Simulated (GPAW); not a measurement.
# CH2F2 (difluoromethane): a first try and a second

Aim: the charge distribution of CH2F2 (difluoromethane) at PBE/real-space grid (scalar-relativistic datasets).

Program for the calculation: GPAW 26.7.0.

3 further runs of the same task are left out: 1 that didn't finish, 2 set aside as unsound or not needed.

**Experimental background.**

From NIST CCCBDB, for the gas: dipole moment 1.97 D.

The results are compared with them further down.

## (1) Starting point

CH2F2 has 5 atoms, charge 0, and is taken as a singlet. As SMILES, `FCF`. The shape is that of a PBE0-D4/def2-TZVP optimisation.

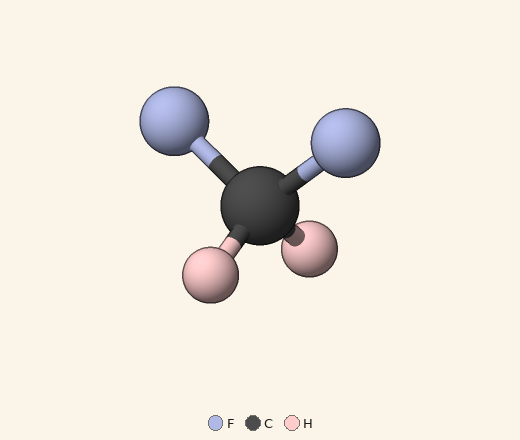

Viewed from a chosen angle; fluorine light blue, carbon dark grey, hydrogen pink.

## (2) First attempt

run.py reads:

```python
from ase import Atoms
from gpaw import GPAW

system = Atoms(["F", "C", "F", "H", "H"],
    positions=[[ -1.073300,   0.191200,   0.698300],
               [  0.010100,  -0.016900,  -0.082300],
               [  1.090500,  -0.179200,   0.713200],
               [ -0.142700,  -0.932900,  -0.659500],
               [  0.165300,   0.864200,  -0.711100]])
system.center(vacuum=4.5)

calc = GPAW(mode="fd", charge=-3, xc="PBE", maxiter=71, h=0.2, txt="-")
system.calc = calc

energy = system.get_potential_energy()
print(f"Energy                  {energy:.5f} eV")
forces = system.get_forces()
print("Forces (eV/Ang)")
for symbol, f in zip(system.symbols, forces):
    print(f'{symbol:2} {f[0]:9.4f} {f[1]:9.4f} {f[2]:9.4f}')
homo, lumo = calc.get_homo_lumo()
print(f"HOMO                    {homo:.3f} eV")
print(f"LUMO: {lumo:.3f} eV")
print(f"Gap: {lumo - homo:.3f} eV")
```

Run with:

```
$ python3 -u run.py | tee run.out
```

Log:

```text
[...]
Number of symmetries: 1
[...]
  Number of IBZ points: 1
[...]
Spin-components: 1 (collinear spins)
Bands:           14
[...]
  Valence electrons: 20.0
[...]
  Grid points: [56 52 52]
  Charge: -3.0  # |e|
[...]
    cutoffs:
[...]
occupation numbers:
  # Zero width
[...]
xc functional:
  name: PBE with 2 nearest neighbor stencil
[...]
|iter     |     time |      energy | eigst |  dens |
[...]
|iter:   1| 00:00:01 |  -48.863581 | +2.14 |       |
[...]
|iter:  70| 00:00:51 |  -12.937635c| -7.41c| -5.50c|
Converged in 70 steps
[...]
Energy contributions relative to reference atoms: (reference = -6480.770010)
Energy contributions:
  Kinetic:          36.534511
  Coulomb:         -19.034637
  Zero:              0.905328
  External:          0.000000
  Xc:              -31.342836
  Entropy:           0.000000
  Spinorbit:         0.000000
  ----------------------------
  Free energy:     -12.937635
  Extrapolated:    -12.937635
dipole moment: (-16.748550, -16.153408, -14.627545)  # |e|*Ang
Fermi level: 8.305
Eigenvalues  # (at kpt = [0.000, 0.000, 0.000])
| band index |      eig [eV] | occ [0-2] |
|------------|---------------|-----------|
|          0 |       -20.894 |     2.000 |
|        ... |               |           |
|          3 |        -2.792 |     2.000 |
|          4 |        -2.670 |     2.000 |
|          5 |        -2.667 |     2.000 |
|          6 |         0.643 |     2.000 |
|          7 |         0.776 |     2.000 |
|          8 |         1.127 |     2.000 |
|          9 |         2.700 |     2.000 |
|         10 |         7.949 |     2.000 |
|         11 |         8.305 |     1.000 |
|         12 |         8.371 |     0.000 |
[...]
Gap: 0.356 eV
Transition (v -> c):
[...]
Forces (eV/Ang)
F    -1.0214    0.2785    0.7669
C     0.0063   -0.0378   -0.8978
F     0.9875    0.0601    0.6170
H    -0.0413   -0.2251   -0.2152
H     0.0373    0.2107   -0.2080
HOMO                    8.305 eV
LUMO: 8.371 eV
Gap: 0.066 eV
```

It took 52 s on 1 thread of Arm Neoverse V1, shared host; peak memory 0.44 GiB.

## (3) What went wrong

It ran to the end. The result can't be trusted all the same.

What is wrong: the charge typed isn't that of the species meant. Among its listed settings the sound run differs in this, and the input shows the rest: charge 0 in place of -3.

## (4) The mended input

sp.py reads:

```python
import numpy as np
from ase import Atoms
from ase.units import Debye
from gpaw import GPAW

# Atomic positions
system = Atoms('FCFHH',
    positions=[[ -1.073300,   0.191200,   0.698300],
               [  0.010100,  -0.016900,  -0.082300],
               [  1.090500,  -0.179200,   0.713200],
               [ -0.142700,  -0.932900,  -0.659500],
               [  0.165300,   0.864200,  -0.711100]])
system.center(vacuum=4.5)

# DFT calculator
calculator = GPAW(mode='fd', h=0.2, xc='PBE', maxiter=100, txt='-')
system.calc = calculator

energy = system.get_potential_energy()
print(f'Energy = {energy:.5f} eV')
forces = system.get_forces()
print('Forces (eV/Ang)')
for symbol, f in zip(system.symbols, forces):
    print(f'{symbol:2} {f[0]:9.4f} {f[1]:9.4f} {f[2]:9.4f}')
dipole = system.get_dipole_moment() / Debye
print(f'Dipole                  {np.linalg.norm(dipole):.3f} D')
homo, lumo = calculator.get_homo_lumo()
print(f'HOMO: {homo:.3f} eV')
print(f'LUMO = {lumo:.3f} eV')
print(f'Gap                     {lumo - homo:.3f} eV')
```

Run with:

```
$ python sp.py
```

Log:

```text
[...]
Number of symmetries: 1
[...]
  Number of IBZ points: 1
[...]
Spin-components: 1 (collinear spins)
Bands:           14
[...]
  Valence electrons: 20.0
[...]
  Grid points: [56 52 52]
  Charge: 0.0  # |e|
[...]
    cutoffs:
[...]
occupation numbers:
  # Zero width
[...]
xc functional:
  name: PBE with 2 nearest neighbor stencil
[...]
|iter     |     time |      energy | eigst |  dens |
[...]
|iter:   1| 00:00:02 |  -26.209358 | +1.08 |       |
[...]
|iter:  13| 00:00:10 |  -25.033680c| -7.48c| -5.84c|
Converged in 13 steps
[...]
Energy contributions relative to reference atoms: (reference = -6480.770010)
Energy contributions:
  Kinetic:          30.038362
  Coulomb:         -32.307613
  Zero:              0.908681
  External:          0.000000
  Xc:              -23.673110
  Entropy:           0.000000
  Spinorbit:         0.000000
  ----------------------------
  Free energy:     -25.033680
  Extrapolated:    -25.033680
dipole moment: (0.000700, -0.010698, -0.371608)  # |e|*Ang
Fermi level: -4.182
Eigenvalues  # (at kpt = [0.000, 0.000, 0.000])
| band index |      eig [eV] | occ [0-2] |
|------------|---------------|-----------|
|          0 |       -31.653 |     2.000 |
|        ... |               |           |
|          2 |       -17.561 |     2.000 |
|          3 |       -13.535 |     2.000 |
|          4 |       -13.523 |     2.000 |
|          5 |       -13.502 |     2.000 |
|          6 |       -10.082 |     2.000 |
|          7 |        -9.975 |     2.000 |
|          8 |        -9.604 |     2.000 |
|          9 |        -8.130 |     2.000 |
|         10 |        -0.235 |     0.000 |
|         11 |         0.374 |     0.000 |
[...]
Gap: 7.895 eV
Transition (v -> c):
[...]
Forces (eV/Ang)
F    -0.8823    0.2411    0.5173
C     0.0049   -0.0237   -0.6149
F     0.8512    0.0801    0.3674
H    -0.0320   -0.2309   -0.1738
H     0.0270    0.2167   -0.1666
Dipole                  1.786 D
HOMO: -8.130 eV
LUMO = -0.235 eV
Gap                     7.895 eV
```

Run time: 11 s. Hardware: 1 thread of Arm Neoverse V1, shared host; peak memory 0.4 GiB.

## (5) Summary of results

Level: PBE/real-space grid (scalar-relativistic datasets).

| quantity | value |
| --- | --- |
| energy as printed (from the program's reference atoms) | -25.0337 eV |
| dipole moment | 1.79 D |
| HOMO energy | -8.13 eV |
| LUMO energy | -0.23 eV |
| HOMO–LUMO gap | 7.89 eV |

The measured dipole moment is 1.97 D (NIST CCCBDB); the computed value is 0.18 D (9 %) too low.
